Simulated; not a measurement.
## LaHg₂: geometry relaxation (part 1 of 2)

The run: geometry relaxation of LaHg₂ (P-3m1, 3 atoms in the cell). Method and program: DFT PBEsol, scalar-relativistic, plane waves, PAW, no spin polarisation.

The structure derives from an entry of the Crystallography Open Database.

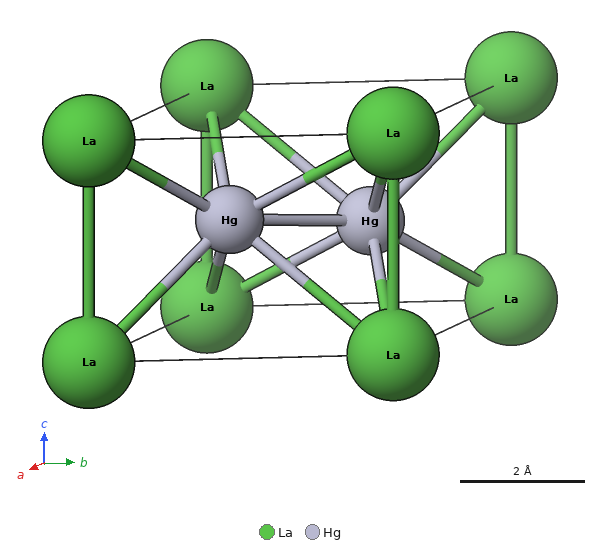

Figure 1. The starting structure (ball-and-stick view of the cell of the calculation, seen slightly off an axis). An atom can appear more than once, as a periodic image.

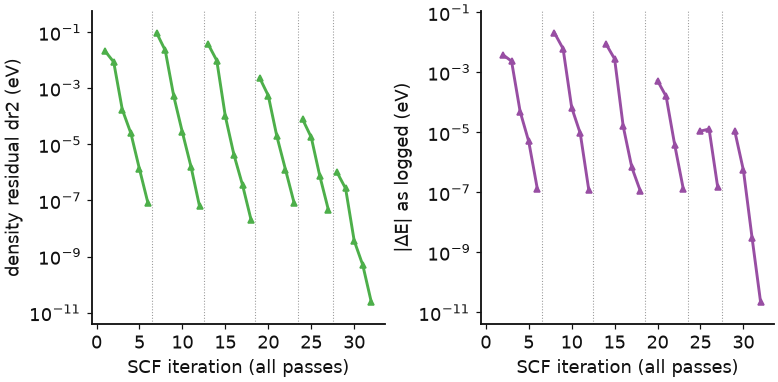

Figure 2. Convergence of the self-consistent field: density residual dr2 and size of the energy change against the SCF iteration. The dotted lines part the SCF passes of the relaxation: geometry steps, rejected trials and re-solves on a re-selected basis. The 6 passes take 4 to 6 iterations each, 32 in all.

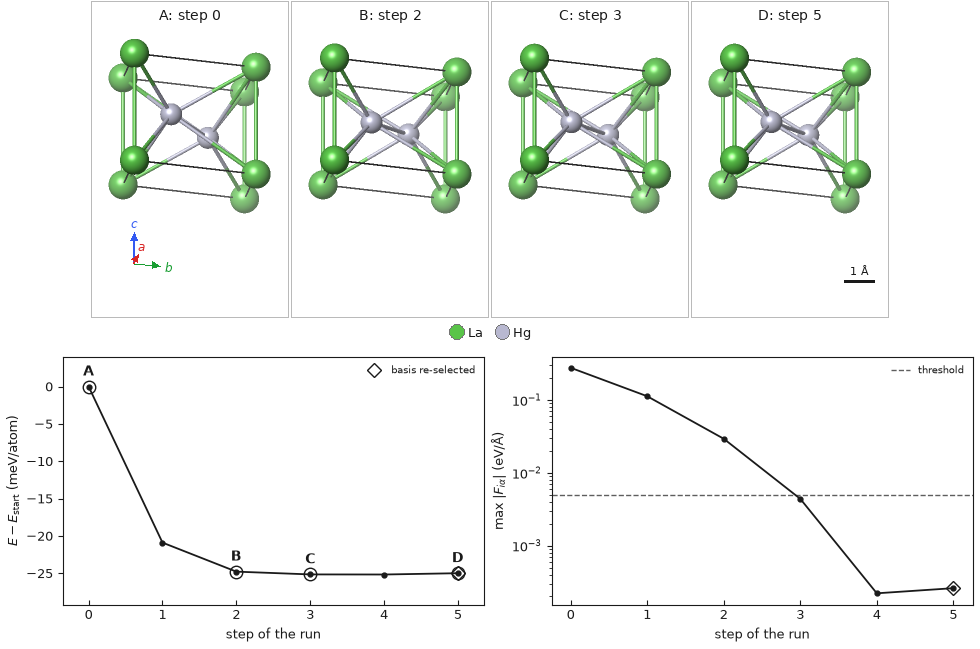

Figure 3. Frames of the relaxation (ball-and-stick view of the cell of the calculation, seen at an oblique angle) above the curves, on which the letters mark them (the first geometry is step 0 here and step 1 in the log).

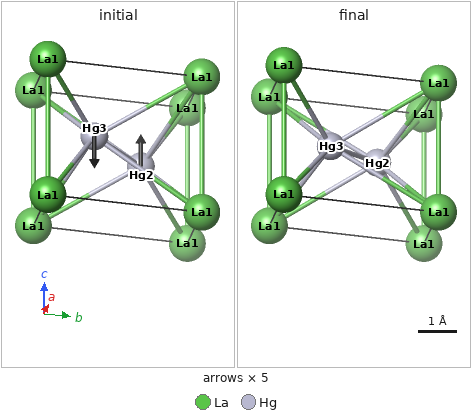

Figure 4. Before (left) and after (right) the relaxation, at one scale (ball-and-stick view of the cell of the calculation, seen at an oblique angle). The black arrows give the displacements (without the part carried along by the change of the cell), magnified 5 times. The largest moves relative to the cell, 0.17 Å, are those of Hg2 and Hg3. La stays in place. The volume changes by −3.9 %, with a = b 4.976 → 4.998 Å (+0.4 %), c 3.662 → 3.490 Å (−4.7 %). Among the contacts that change: La1–La1 3.662 → 3.490 Å, La1–Hg2 3.509 → 3.372 Å, Hg2–Hg3 2.896 → 2.885 Å. The space group (tolerance 0.01 Å) goes from P-3m1 (No. 164) to P6/mmm (No. 191). Over 4 geometry steps the energy falls by 25.2 meV per atom. The largest force component goes from 0.28 to 0.00026 eV/Å. The pressure goes from −1.33 to 0.00 GPa. A last SCF at the same geometry on a re-selected plane-wave basis shifts the energy by +0.2 meV per atom. (Atoms are counted from 1 in the order of the input.)

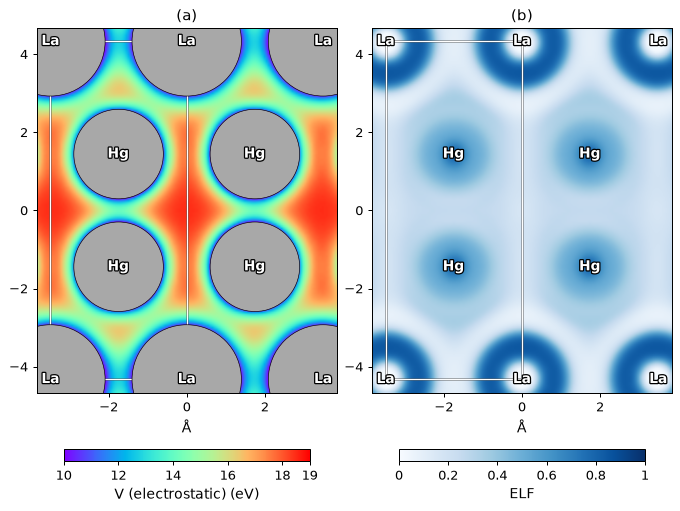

Figure 5. (a) electrostatic potential (local pseudopotential plus Hartree) felt by an electron; (b) ELF on the (110) plane of the conventional cell. Grey discs, where drawn, cover atomic cores. Atoms in the plane: La and Hg. Hg–Hg (2.89 Å): the ELF is about 0.25 at the midpoint; no localised pair between them. La–Hg (3.37 Å): the ELF is about 0.15 at the midpoint; no shared electron pair. La–La (3.49 Å): the ELF is about 0.10 at the midpoint (no localised pair between them). The strong features right at La and Hg lie inside the PAW spheres (semicore, d or f shells) and say nothing about bonding. Outside the cores the potential energy rises away from the atoms and is highest about 2.2 Å from the nearest atoms; outside the discs it spans about 8 eV, and its zero is arbitrary. The fields are those of the smooth PAW valence density.

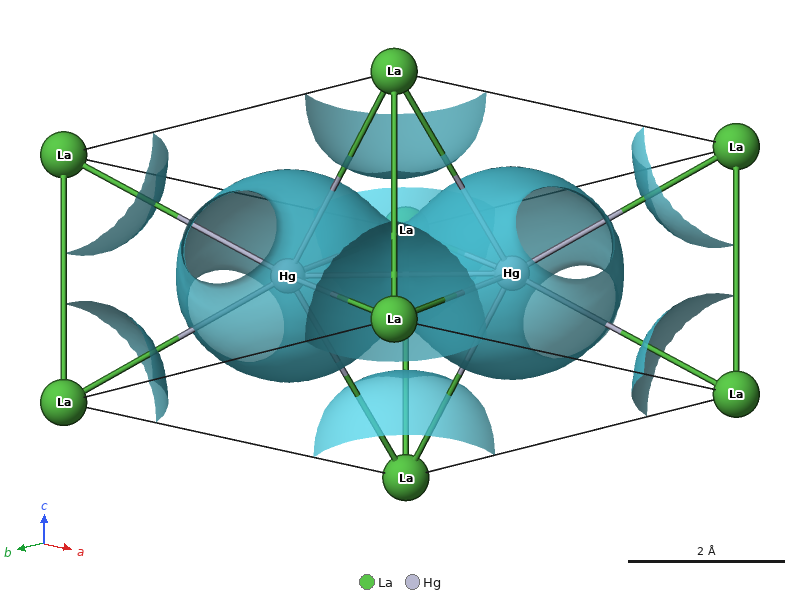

Figure 6. Isosurface of the valence charge density (pseudo) at 0.2 e/Å³ (cyan), seen at an oblique angle. Sticks mark near contacts. The outline is the cell set on symmetry axes. At this value the density is joined into sheets; it holds about 90 % of the electrons treated as valence (semicore included). It is pinched off along the La–Hg (3.37 Å) and La–La (3.49 Å) contacts. On the grid the lowest density along these lines, outside the cores, is 0.3 e/Å³ (Hg–Hg, 2.89 Å), 0.14 e/Å³ (La–Hg, 3.37 Å) and 0.12 e/Å³ (La–La, 3.49 Å).

These pictures come from the run below.

### The input
```yaml
crystal:
  lattice:
    - [4.97647956, 0.0, 0.0]
    - [-2.48823978, 4.30975772, 0.0]
    - [0.0, 0.0, 3.66212582]
  atoms:
    - { symbol: La, position: [0.0, 0.0, 0.0] }
    - { symbol: Hg, position: [0.3333333333, 0.6666666667, 0.45] }
    - { symbol: Hg, position: [0.6666666667, 0.3333333333, 0.55] }
basis:
  ecutwfc: 420
kpoints:
  mp_grid: { grid: [9, 9, 8] }
hamiltonian:
  xc: pbesol
scf:
  occupations: { method: gaussian, width: 0.05 }
output:
  forces: true
  stress: true
  eigenvalues: true
  write_density: true
  write_potential: true
  elf: true
  volumetric_format: npy
relax:
  adjacent_minimum: "off"
  f_tol: 0.005
  max_steps: 80
  cell: { stress_tol: 0.05 }
```

Launch command:
```bash
dft run input.yaml --threads 8 --pin off --max-ram 14336MiB --backend cpu --events-out ev --progress --plain --runs-dir out
```

### What the program printed
```
Engine: dft, aarch64-unknown-linux-gnu
Pseudopotentials: kind: paw
Pseudopotential: La, paw, valence charge 11, recommended cutoff 420 eV (normal), La.paw
Pseudopotential: Hg, paw, valence charge 20, recommended cutoff 420 eV (normal), Hg.paw
Functional definition: PBEsol
  exchange = pbesol_x
  correlation = pbesol_c
Crystal: 3 atoms, lattice volume = 78.543 Å³
Basis set: ecut = 420 eV, 1543 PW (Γ), exchange–correlation on 72×72×50 points (8 copies of the dense FFT grid, shifted against one another)
Bands: 31, of which v1, the nominal top of the filled ones, is band 26 counted from 1 (25 counted from 0)
Symmetry: 12 space group operations
Space group: P-3m1 (ITA 164), of the structure as read, at distance tolerance 4.3e-5 Å
k-points: 81 of 648
Non-local potential: La, projectors of the file, l = 0: 3, l = 1: 2, l = 2: 2, l = 3: 3
Non-local potential: Hg, projectors of the file, l = 0: 3, l = 1: 2, l = 2: 2, l = 3: 1
PAW form: soft (Blöchl's): semilocal exchange-correlation on the pseudo side does not see the compensation charge
PAW frozen core: La, regenerated for the run's functional, and the local potential with it (the file was generated under x = pbe(κ = 0.804, μ = 0.2195149727645171), c = pbe(β = 0.06672455060314922))
PAW frozen core: Hg, regenerated for the run's functional, and the local potential with it (the file was generated under x = pbe(κ = 0.804, μ = 0.2195149727645171), c = pbe(β = 0.06672455060314922))
PAW one-centre angular grid: La, 590 points (default); XC on 64 Gauss nodes
PAW one-centre angular grid: Hg, 590 points (default); XC on 64 Gauss nodes
Initial density: superposition of atomic densities (neutral atoms: chi_scale 0, normalization atom), corrected by the library's trained network
Initial wavefunctions: pseudopotential atomic-orbital guess
Functional: x = pbesol(κ = 0.804, μ = 0.12345679012345678), c = pbesol(β = 0.046)
SCF iter   1: F=—  HF=-33498.994802 eV  |F-HF|=—  |Δ(HF+E_count)|=         —  Δρ=4.37e-3  dr2=2.11e-2  ethr=1.77e-3  ⟨swp⟩=4.4  Hψ=8981  notcnv=0
preconditioner: auto → Kerker (q_TF=auto, 2.539 Å⁻¹)  [metal: Δε(μ)=0.031 eV  Ē_g=9.394 eV  σ=0.050 eV  W_gap=0.31  n_scr=26 (ndim 8)  ℏωp=24.1 eV  f_vac=0.000  D(μ)=2.16/eV (n_scr^D=8)]
SCF iter   2: F=—  HF=-33498.990929 eV  |F-HF|=—  |Δ(HF+E_count)|=   3.87e-3  Δρ=2.53e-3  dr2=8.67e-3  ethr=4.13e-5  ⟨swp⟩=2.1  Hψ=5401  notcnv=0  defer=81
SCF iter   3: F=—  HF=-33498.988553 eV  |F-HF|=—  |Δ(HF+E_count)|=   2.38e-3  Δρ=3.29e-4  dr2=1.75e-4  ethr=1.70e-5  ⟨swp⟩=2.4  Hψ=3487  notcnv=0  defer=81
SCF iter   4: F=—  HF=-33498.988503 eV  |F-HF|=—  |Δ(HF+E_count)|=   4.98e-5  Δρ=1.53e-4  dr2=2.50e-5  ethr=3.43e-7  ⟨swp⟩=2.0  Hψ=4324  notcnv=0  defer=81
SCF iter   5: F=—  HF=-33498.988508 eV  |F-HF|=—  |Δ(HF+E_count)|=   5.03e-6  Δρ=3.45e-5  dr2=1.32e-6  ethr=4.91e-8  ⟨swp⟩=2.0  Hψ=4190  notcnv=0  defer=81
SCF iter   6: F=-33498.988508 eV  HF=-33498.988508 eV  |F-HF|=6.05e-9  |Δ(HF+E_count)|=   1.34e-7  Δρ=9.19e-6  dr2=7.84e-8  ethr=1.96e-10  ⟨swp⟩=12.6  Hψ=20477  notcnv=0
SCF 1 converged in 6 iterations: F = -33498.988508 eV  dr2 = 7.84e-8
  greatest PAW one-centre occupation: 1.000 electrons in one spin orbital (limit 2), on the Hg atom at site 2 (counted from 0), in its partial waves of l = 0
relax step   1: F+E_penalty+E_count = -33498.98850804 eV  Δ(F+E_penalty+E_count) = +0.000e0 eV  max|allowed force component| = 2.788e-1 eV/Å  Δτ_max = 0.0000 Å  P = -1.331 GPa  Ω = 78.543 Å³  (6 SCF iters, dr2 threshold 1.00e-7 eV, accepted)
Crystal: 3 atoms, lattice volume = 76.105 Å³
Basis set: ecut = 420 eV, 1493 PW (Γ), exchange–correlation on 72×72×50 points (8 copies of the dense FFT grid, shifted against one another)
Initial density: handed on by an earlier stage of this run
Initial wavefunctions: those handed on with the density
iter 1 solved again at ethr=1.85e-4 eV; its pass at ethr=3.10e-3 eV (dr2=9.46e-2 eV) is discarded
SCF iter   1: F=—  HF=-33499.078151 eV  |F-HF|=—  |Δ(HF+E_count)|=         —  Δρ=8.41e-3  dr2=9.39e-2  ethr=1.85e-4  ⟨swp⟩=1.2  Hψ=14764  notcnv=0
preconditioner: auto → Kerker (q_TF=auto, 2.552 Å⁻¹)  [metal: Δε(μ)=0.027 eV  Ē_g=9.367 eV  σ=0.050 eV  W_gap=0.30  n_scr=26 (ndim 8)  ℏωp=24.5 eV  f_vac=0.000  D(μ)=2.71/eV (n_scr^D=26)]
SCF iter   2: F=—  HF=-33499.057439 eV  |F-HF|=—  |Δ(HF+E_count)|=   2.07e-2  Δρ=4.14e-3  dr2=2.25e-2  ethr=1.84e-4  ⟨swp⟩=2.9  Hψ=4062  notcnv=0  defer=1
SCF iter   3: F=—  HF=-33499.051244 eV  |F-HF|=—  |Δ(HF+E_count)|=   6.20e-3  Δρ=7.14e-4  dr2=5.10e-4  ethr=4.41e-5  ⟨swp⟩=2.1  Hψ=4262  notcnv=0  defer=1
SCF iter   4: F=—  HF=-33499.051176 eV  |F-HF|=—  |Δ(HF+E_count)|=   6.78e-5  Δρ=1.91e-4  dr2=2.67e-5  ethr=9.99e-7  ⟨swp⟩=2.1  Hψ=4324  notcnv=0  defer=2
SCF iter   5: F=—  HF=-33499.051185 eV  |F-HF|=—  |Δ(HF+E_count)|=   9.36e-6  Δρ=4.58e-5  dr2=1.60e-6  ethr=5.23e-8  ⟨swp⟩=2.3  Hψ=4283  notcnv=0  defer=2
SCF iter   6: F=-33499.051185 eV  HF=-33499.051185 eV  |F-HF|=6.05e-9  |Δ(HF+E_count)|=   1.18e-7  Δρ=8.44e-6  dr2=6.11e-8  ethr=5.88e-10  ⟨swp⟩=11.2  Hψ=21258  notcnv=0
SCF 2 converged in 6 iterations: F = -33499.051185 eV  dr2 = 6.11e-8
  Residual-converged pass: ⟨swp⟩=1.0  Hψ=2838  notcnv=0  max |occ|·‖R‖ = 7.0e-9 eV (tolerance 1.0e-8 eV)  dr2=6.11e-8  dr2_onsite=6.50e-9  max |Δocc| = 3.1e-10
relax step   2: F+E_penalty+E_count = -33499.05118523 eV  Δ(F+E_penalty+E_count) = -6.268e-2 eV  max|allowed force component| = 1.132e-1 eV/Å  Δτ_max = 0.1122 Å  P = +0.068 GPa  Ω = 76.105 Å³  energy of the carried Pulay correction = +4.229e-4 eV  (6 SCF iters, dr2 threshold 3.00e-7 eV, accepted)
Crystal: 3 atoms, lattice volume = 75.929 Å³
Basis set: ecut = 420 eV, 1481 PW (Γ), exchange–correlation on 72×72×50 points (8 copies of the dense FFT grid, shifted against one another)
iter 1 solved again at ethr=7.35e-5 eV; its pass at ethr=3.10e-3 eV (dr2=3.75e-2 eV) is discarded
```

The PBEsol cell relaxation behind this (3 atoms in its input) needed 11 s on 8 threads of Arm Neoverse V1, with a peak memory of 0.59 GiB. The host was shared with other jobs. The program was a development build.
